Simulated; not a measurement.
# CeP₂Pd₂: what the fields show

```yaml
crystal:
  lattice:
    - [4.13596, 0.00000, 0.00000]
    - [0.00000, 4.13596, 0.00000]
    - [0.00000, 0.00000, 10.03192]
  atoms:
    - { symbol: Ce, position: [0.00000, 0.00000, 0.00000] }
    - { symbol: Ce, position: [0.50000, 0.50000, 0.50000] }
    - { symbol: Pd, position: [0.50000, 0.00000, 0.25000] }
    - { symbol: Pd, position: [0.00000, 0.50000, 0.75000] }
    - { symbol: Pd, position: [0.00000, 0.50000, 0.25000] }
    - { symbol: Pd, position: [0.50000, 0.00000, 0.75000] }
    - { symbol: P, position: [0.00000, 0.00000, 0.61144] }
    - { symbol: P, position: [0.50000, 0.50000, 0.11144] }
    - { symbol: P, position: [0.00000, 0.00000, 0.38856] }
    - { symbol: P, position: [0.50000, 0.50000, 0.88856] }
```

Space group I4/mmm; a structure from a database of computed crystals, not necessarily the ambient phase; no Hubbard U on the f states and no spin–orbit coupling.

All numbers below come from Kohn-Sham DFT of a periodic cell, PBE, built-in PAW.

In a PAW calculation such maps are meaningful between the atoms, not at the nuclei.

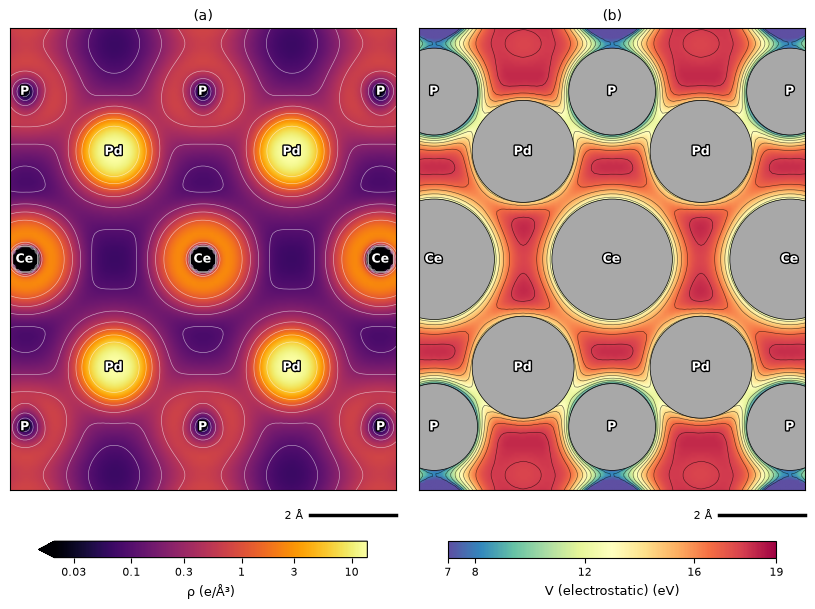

Figure 1. (a) valence charge density (pseudo); (b) electrostatic potential energy of an electron on the (100) plane of the conventional cell. Grey discs cover the atomic cores in the potential map.

> Read the bonding off the picture.

- The section cuts through Ce, Pd and P sites.
- P–Pd (2.49 Å): ρ at the midpoint is about 0.45 e/Å³.
- Ce–Pd (3.25 Å): the density is about 0.16 e/Å³ at the midpoint.
- Between the atoms the lowest density in this plane is 0.07 e/Å³.
- Outside the cores the potential energy rises away from the atoms and is highest about 1.8 Å from the nearest atoms; its zero is arbitrary.

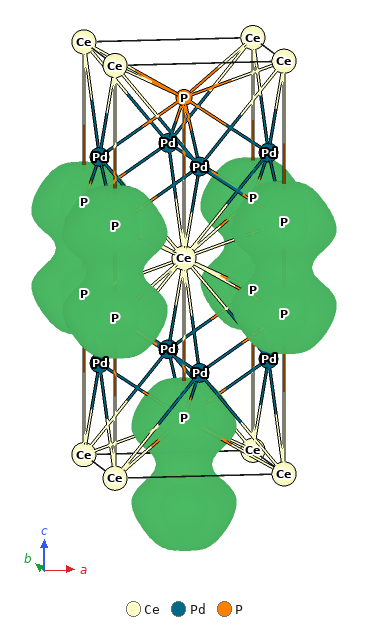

Figure 2. Isosurface of the ELF at 0.6 (green), seen slightly off an axis. Only the valence region is drawn (cores and ρ < 0.01 e/Å³ removed). Sticks mark near contacts.

> Where are the electrons localised?

At this value the surface marks out two regions between bonded P–P atoms, counted in one cell of 10 atoms. Any copies at cell faces, edges or corners count once. Profiles from the grid: P–P (2.24 Å): the ELF peaks at about 0.75 between the atoms. P–Pd (2.49 Å): the ELF peaks at about 0.80 in the valence shell of P, 0.8 Å from its nucleus, and drops to about 0.20 between the two atoms.

> Does the calculation give a band gap?

It is metallic or semimetallic at this level of theory: no gap opens.

Cost: the PBE single point behind this (5 atoms in its input) took 10 s of wall time on 2 threads of Arm Neoverse V2, with a peak memory of 0.51 GiB. The command was `dft run input.yaml --threads 2 --pin off --max-ram 5632MiB --backend cpu --events-out ev --progress --plain --runs-dir out`. The host was shared, and the program was a development build.
